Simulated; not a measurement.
The system is InP, space group F-43m.

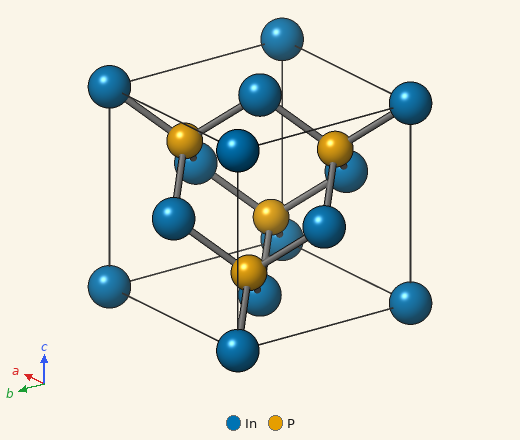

The structure (indium blue, phosphorus orange). Bonds to atoms that aren't drawn are left out. Some periodic images of atoms are drawn too.

```xyz
2
Lattice="0.0000 2.9135 2.9135 2.9135 0.0000 2.9135 2.9135 2.9135 0.0000" Properties=species:S:1:pos:R:3 pbc="T T T"
In    0.0000    0.0000    0.0000
P     1.4568    1.4568    1.4568
```

Computed with an electronic-structure code: DFT LDA, scalar-relativistic, plane waves, PAW. Run with cutoff 420 eV, 12×12×12 k-mesh, fixed occupations, 4×4×4 q-mesh. The log warns that the k-mesh is coarse for the response calculation and asks for a check on a denser one.

LO-TO term included.

The database entry behind the starting cell differs from later determinations by our own check (0.1 to 0.3 % short, probably kX units), so it need not match the best structure at ambient conditions.

In doubt: the program warns that the response may not be converged on this k-mesh, which bears on the force constants and all frequencies.

**Question.** Predict the phonon branches.

With 2 atoms in the cell there are 6 branches, three of them acoustic and zero at Γ. The masses differ by a factor of 3.7 (In against P): the 3 top branches, three for each P, split off, and on this path no mode lies between 178 and 301 cm⁻¹. The highest branch reaches 346 cm⁻¹ on this path, between K and Γ. No branch goes imaginary on this path.

LO-TO term included. Phonon branches along the path, in cm⁻¹:

| point | branch 1 | branch 2 | branch 3 | branch 4 | branch 5 | branch 6 |
| --- | --- | --- | --- | --- | --- | --- |
| Γ | 0 | 0 | 0 | 304 | 304 | 337 |
| X | 66 | 66 | 178 | 320 | 320 | 325 |
| U | 68 | 87 | 163 | 306 | 317 | 344 |
| jump to K | 68 | 87 | 163 | 306 | 317 | 344 |
| Γ | 0 | 0 | 0 | 304 | 304 | 337 |
| L | 53 | 53 | 164 | 311 | 311 | 331 |
| W | 79 | 95 | 156 | 301 | 323 | 344 |
| X | 66 | 66 | 178 | 320 | 320 | 325 |

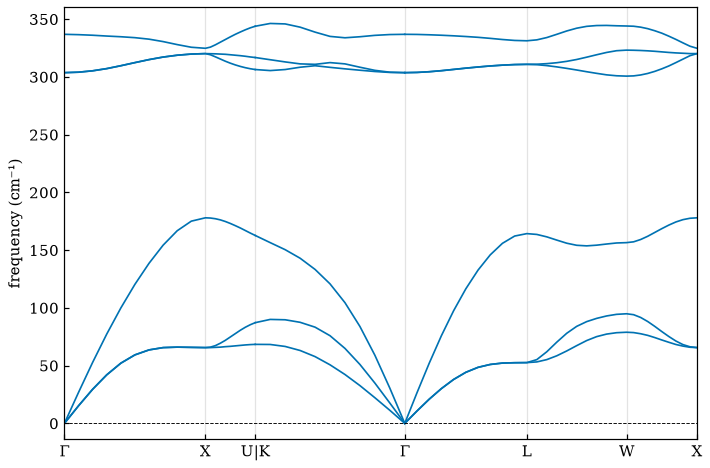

Phonon branches along the path.

Wall times in the study that this comes from, which may hold more runs than are used here (LDA, InP, 2 atoms, cutoff 420 eV), all on 4 threads of Arm Neoverse V2, shared host:

| run | k-mesh | q-mesh | runs | wall time |
| --- | --- | --- | --- | --- |
| SCF | 6×6×6 | – | 1 | 0.4 s |
| cell relaxation | 10×10×10 | – | 1 | 3.1 s |
| cell relaxation | 12×12×12 | – | 1 | 2.5 s |
| DFPT phonons | 12×12×12 | 4×4×4 | 6 | 3.4 to 3.5 min each |
| SCF | 12×12×12 | – | 5 | 1 to 1.1 s each |

[Logs are printed without paths, hosts, clocks, repeated set-up lines and the standing remarks that a program may print on its own settings, such as how far it seeks lower states.]

[Hosts, paths, dates, database ids (printed as entryN), source tags and the programs' standing remarks are cut or masked in the printed files.]

[A step with changed settings may run another functional than the one named; its input shows which.]
